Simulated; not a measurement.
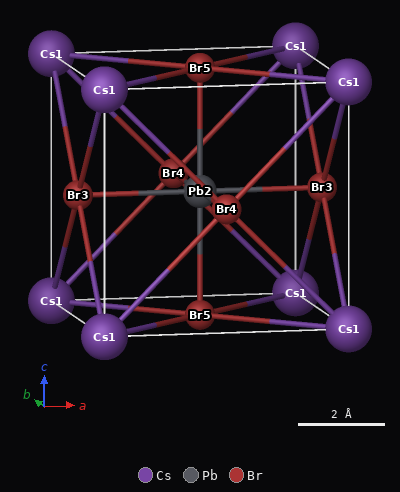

Figure 1. The input geometry (ball-and-stick view of the cell of the calculation, seen slightly off an axis; atoms are numbered from 1 in the order of the input).

## CsPbBr3: field-gradient calculation

CsPbBr3 (5 atoms in the cell), computed with DFT, r2SCAN, plane-wave PAW, default files, scalar-relativistic, no spin polarisation.

The structure derives from an entry of the Crystallography Open Database. It belongs to a series of runs on one base structure; here: functional r2SCAN. Figures and captions count atoms from 1; the log counts them from 0 in places.

### The input
```yaml
crystal:
  lattice:
    - [5.87, 0.0, 0.0]
    - [0.0, 5.87, 0.0]
    - [0.0, 0.0, 5.87]
  atoms:
    - { symbol: Cs, position: [0.0, 0.0, 0.0] }
    - { symbol: Pb, position: [0.5, 0.5, 0.5] }
    - { symbol: Br, position: [0.0, 0.5, 0.5] }
    - { symbol: Br, position: [0.5, 0.0, 0.5] }
    - { symbol: Br, position: [0.5, 0.5, 0.0] }
kpoints:
  mp_grid: { grid: [6, 6, 6] }
scf:
  occupations: { method: fermi_dirac, width: 0.01 }
hamiltonian:
  xc: r2scan
  pseudopotentials: { kind: paw }
output:
  forces: true
  stress: true
  populations: true
  efg:
    quadrupole_moments_barn: { Cs: -0.00343, Br: 0.2579 }
    contact_densities: true
```

Launch command:
```bash
dft run input.yaml --threads 1 --pin off --max-ram 3072MiB --backend cpu --events-out ev --progress --plain --runs-dir out
```

### The program's output
```
Cs, Pb: output.efg is read without spin–orbit coupling, which moves field gradients at and beside such atoms by some per cent and up to a factor of two; PAW files take it under magnetization.noncollinear and magnetization.spin_orbit
Engine: dft, aarch64-unknown-linux-gnu
Pseudopotentials: kind: paw
Pseudopotential: Cs, paw, valence charge 9, recommended cutoff 500 eV (meta_gga), Cs.paw
Pseudopotential: Pb, paw, valence charge 14, recommended cutoff 500 eV (meta_gga), Pb.paw
Pseudopotential: Br, paw, valence charge 7, recommended cutoff 500 eV (meta_gga), Br.paw
Functional definition: r2SCAN
  parameter k0 = 0.174
  parameter k1 = 0.065
  parameter a1 = 4.9479
  exchange = r2scan_x(k0 = k0, k1 = k1, a1 = a1)
  correlation = r2scan_c
Crystal: 5 atoms, lattice volume = 202.262 Å³
Basis set: ecut = 500 eV, 5137 PW (Γ), exchange–correlation on 180×180×180 points (64 copies of the dense FFT grid, shifted against one another)
Bands: 27, of which v1, the nominal top of the filled ones, is band 22 counted from 1 (21 counted from 0)
Symmetry: 48 space group operations
Space group: Pm-3m (ITA 221), of the structure as read, at distance tolerance 5.9e-5 Å
k-points: 20 of 216
Non-local potential: Cs, projectors of the file, l = 0: 3, l = 1: 2, l = 2: 2, l = 3: 2
Non-local potential: Pb, projectors of the file, l = 0: 2, l = 1: 2, l = 2: 2, l = 3: 2
Non-local potential: Br, projectors of the file, l = 0: 2, l = 1: 2, l = 2: 2
PAW form: soft (Blöchl's): semilocal exchange-correlation on the pseudo side does not see the compensation charge
PAW frozen core: Cs, regenerated for the run's functional (the file was generated under x = pbe(κ = 0.804, μ = 0.2195149727645171), c = pbe(β = 0.06672455060314922))
PAW frozen core: Pb, regenerated for the run's functional (the file was generated under x = pbe(κ = 0.804, μ = 0.2195149727645171), c = pbe(β = 0.06672455060314922))
PAW frozen core: Br, regenerated for the run's functional (the file was generated under x = pbe(κ = 0.804, μ = 0.2195149727645171), c = pbe(β = 0.06672455060314922))
PAW one-centre angular grid: Cs, 302 points (default); XC on 160 Gauss nodes
PAW one-centre angular grid: Pb, 590 points (default); XC on 160 Gauss nodes
PAW one-centre angular grid: Br, 302 points (default); XC on 160 Gauss nodes
Initial density: superposition of atomic densities (neutral atoms: chi_scale 0, normalization atom), corrected by the library's trained network
Initial wavefunctions: pseudopotential atomic-orbital guess
Functional: x = r2scan, c = r2scan; τ floored in thin density (d = 2e-4 eV/Å³)
SCF iter   1: F=—  HF=-25992.725834 eV  |F-HF|=—  |Δ(HF+E_count)|=         —  Δρ=3.46e-3  dr2=2.64e-2  dr2_τ=8.40e-3  ethr=1.77e-3  ⟨swp⟩=8.8  Hψ=3012  notcnv=0
preconditioner: auto → Resta (q_TF=auto, 2.116 Å⁻¹)  ε∞=3.2  [insulator: Δε(μ)=1.895 eV  Ē_g=9.029 eV  σ=0.010 eV  W_gap=1.00  n_scr=26 (ndim 8)  ℏωp=13.3 eV  f_vac=0.050  D(μ)=0.00/eV (n_scr^D=0)  ε∞_Penn≈3.2]
SCF iter   2: F=—  HF=-25992.742533 eV  |F-HF|=—  |Δ(HF+E_count)|=   1.67e-2  Δρ=1.50e-3  dr2=6.28e-3  dr2_τ=1.96e-4  ethr=6.00e-5  ⟨swp⟩=3.1  Hψ=1270  notcnv=0  defer=20
SCF iter   3: F=—  HF=-25992.741472 eV  |F-HF|=—  |Δ(HF+E_count)|=   1.06e-3  Δρ=3.10e-4  dr2=1.86e-4  dr2_τ=2.51e-5  ethr=1.43e-5  ⟨swp⟩=3.4  Hψ=1103  notcnv=0  defer=20
SCF iter   4: F=—  HF=-25992.741524 eV  |F-HF|=—  |Δ(HF+E_count)|=   5.24e-5  Δρ=8.99e-5  dr2=1.74e-5  dr2_τ=8.73e-7  ethr=4.23e-7  ⟨swp⟩=2.1  Hψ=1036  notcnv=0  defer=20
SCF iter   5: F=—  HF=-25992.741493 eV  |F-HF|=—  |Δ(HF+E_count)|=   3.16e-5  Δρ=1.73e-5  dr2=6.29e-7  dr2_τ=2.61e-8  ethr=3.95e-8  ⟨swp⟩=2.0  Hψ=780  notcnv=0  defer=20
SCF iter   6: F=-25992.741493 eV  HF=-25992.741493 eV  |F-HF|=1.67e-8  |Δ(HF+E_count)|=   6.92e-7  Δρ=3.25e-6  dr2=1.98e-8  dr2_τ=1.79e-9  ethr=2.27e-10  ⟨swp⟩=11.6  Hψ=3117  notcnv=0
SCF 1 converged in 6 iterations: F = -25992.741493 eV  dr2 = 1.98e-8
  greatest PAW one-centre occupation: 0.981 electrons in one spin orbital (limit 2), on the Pb atom at site 1 (counted from 0), in its partial waves of l = 2
```

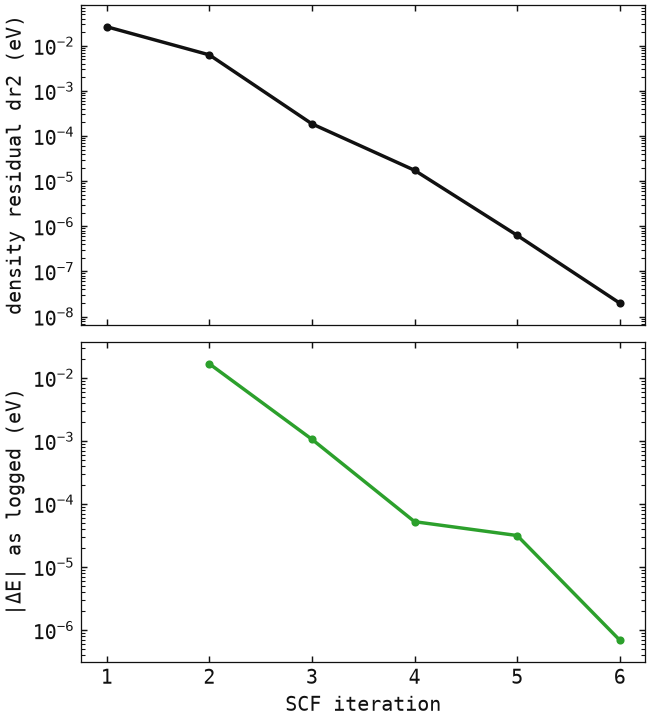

Figure 2. Convergence of the self-consistent field: density residual dr2 and size of the energy change against the SCF iteration. The residual falls at every step.

```
SCF converged after 6 iterations
Free energy (F): -25992.741493 eV
Harris-Foulkes:  -25992.741493 eV  (|F-HF|=1.67e-8)
Internal energy: -25992.741493 eV  (E = F + TS)
E sigma→0 (E₀):  -25992.741493 eV
Fermi energy:    4.560407 eV
--- Per-component energies (eV) ---
  E_band       = -266.073576
  E_kinetic    = 831.437554
  E_local      = -2661.152714  (includes V_loc(G=0)·N_el)
  E_nonlocal   = 590.023239
  E_hartree    = 978.528871
  E_xc         = -1125.116526
  E_vxc        = -629.166454  (∫ρ·V_xc dr)
  E_paw        = -22334.257063  (= ΣΔE_a)
  E_vpaw       = -389.299601  (= ΣTr[D̂ρ^β])
  E_aug_tail   = 0.000018  (compensation charges beyond the density's cutoff)
  E_vtau       = 35.027862  (kinetic-family band-sum trace: ∫τ·v_τ [+ j·A + Jᵃ·Aᵃ] dr)
  E_ewald      = -2272.745672
  E_core_change = 0.540800  (= ΣΔE_core)
  E_smearing   = -0.000000  (= −TS)
  E_closure    = 0.000000  (closes the sum)
  Σ components = -25992.741493   (vs F -25992.741493, Δ=0.00e0)
--- Forces (eV/Å), atoms counted from 1 ---
  atom   1  Cs    -0.00000000     0.00000000    -0.00000000
  atom   2  Pb     0.00000000     0.00000000     0.00000000
  atom   3  Br     0.00000000    -0.00000000     0.00000000
  atom   4  Br    -0.00000000    -0.00000000     0.00000000
  atom   5  Br     0.00000000     0.00000000     0.00000000
  max |Σ_I F_I| component: 1.03e-28 eV/Å
--- Stress (GPa, compression-positive) ---
        0.787784       0.000000      -0.000000
        0.000000       0.787784      -0.000000
        0.000000      -0.000000       0.787784
  P = ⅓ Tr σ = 0.7878 GPa (7.878 kbar)
--- PAW observables at the nuclei: V_zz in 10²¹ V/m², potentials from the cell's mean, atoms counted from 1 ---
  atom   1  Cs V_zz =    -0.000000   η = 0.0000   by run symmetry: forbidden   C_q = +0.0000 MHz
            electrostatic potential = -9371.592330 V   contact ρ = 1899486.078962 e/Å³
  atom   2  Pb V_zz =    -0.000000   η = 0.0000   by run symmetry: forbidden
            electrostatic potential = -17473.400659 V   contact ρ = 16525793.620057 e/Å³
  atom   3  Br V_zz =   +18.743076   η = 0.0000   by run symmetry: allowed   C_q = +116.8817 MHz
            electrostatic potential = -4906.401833 V   contact ρ = 292999.568088 e/Å³
  atom   4  Br V_zz =   +18.743076   η = 0.0000   by run symmetry: allowed   C_q = +116.8817 MHz
            electrostatic potential = -4906.401833 V   contact ρ = 292999.568088 e/Å³
  atom   5  Br V_zz =   +18.743076   η = 0.0000   by run symmetry: allowed   C_q = +116.8817 MHz
            electrostatic potential = -4906.401833 V   contact ρ = 292999.568088 e/Å³
--- Band table (eV; the first three rows and the last of 20) ---
  k-point 0: bands = ["-18.5247", "-13.9181", "-13.9181", "-13.7480", "-13.7480", "-13.7480", "-11.8279", "-11.0722", "-11.0722", "-4.9645", "-4.9645", "-4.9645", "-3.4044", "-0.9190", "-0.9190", "-0.9190", "1.2516", "1.2516", "1.2516", "1.3739", "1.3739", "1.3739", "7.0793", "8.0428", "8.0428", "8.8799", "8.8799"]
  k-point 1: bands = ["-18.5244", "-13.9181", "-13.9010", "-13.7482", "-13.7482", "-13.7479", "-11.7962", "-11.1356", "-11.0718", "-4.9612", "-4.9612", "-4.9609", "-3.6925", "-0.8957", "-0.8957", "-0.3810", "1.2190", "1.2208", "1.2208", "1.3425", "1.3425", "1.3714", "7.3544", "8.2196", "8.2593", "8.9753", "9.0412"]
  k-point 2: bands = ["-18.5238", "-13.9181", "-13.8659", "-13.7488", "-13.7488", "-13.7479", "-11.7018", "-11.2943", "-11.0708", "-4.9548", "-4.9548", "-4.9540", "-4.0914", "-0.8466", "-0.8466", "0.4321", "1.1491", "1.1491", "1.1561", "1.2888", "1.2888", "1.6230", "7.4423", "8.0760", "8.6858", "8.7695", "9.2382"]
  k-point 19: bands = ["-18.5217", "-13.8050", "-13.8050", "-13.7501", "-13.7501", "-13.7501", "-11.4238", "-11.4238", "-11.4238", "-5.5851", "-4.9991", "-4.9991", "-4.9991", "0.5344", "0.5344", "0.5344", "1.1521", "1.1521", "1.7506", "1.7506", "1.7506", "3.6211", "5.5107", "5.5107", "5.5107", "8.6457", "9.2404"]
--- Löwdin populations: 5 sites ---
  site symbol       q [e]
     0     Cs      8.2278
     1     Pb     13.4070
     2     Br      7.4124
     3     Br      7.4124
     4     Br      7.4124
  spilling = 0.002907 (of n_electrons = 44.000000)
```

### File populations.tsv
```
# site	symbol	l	j	q
# orbitals = lowdin
# n_electrons = 44.000000
# spilling = 0.002907
0	Cs	0_5S	-	1.996829
0	Cs	0_6S	-	0.238456
0	Cs	1_5P	-	5.992501
1	Pb	0_6S	-	1.945543
1	Pb	1_6P	-	1.464120
1	Pb	2_5D	-	9.997295
2	Br	0_4S	-	1.875066
2	Br	1_4P	-	5.537378
3	Br	0_4S	-	1.875066
3	Br	1_4P	-	5.537378
4	Br	0_4S	-	1.875066
4	Br	1_4P	-	5.537378
```

### Key numbers

| quantity | value |
| --- | --- |
| outcome | converged |
| space group (tolerance 0.01 Å) | Pm-3m (221) |
| electrons treated | 44 |
| free energy | −25992.7415 eV |
| Fermi energy | 4.560 eV |
| gap on the k-point mesh | 1.89 eV |
| pressure | 0.79 GPa |
| field gradient V_zz (10²¹ V/m²) | Cs 0.0000, Pb 0.0000, Br 18.74, Br 18.74, Br 18.74 |
| largest force (length of the vector) | under 0.001 eV/Å |
| hardware | 1 thread of Arm Neoverse N1, 54 GiB of memory available, shared host |
| wall time | 47 s |
| peak memory | 0.9 GiB |

### Notes

Warnings of the run: the field gradients leave out spin–orbit coupling. Spin–orbit coupling is left out, which matters for Pb.
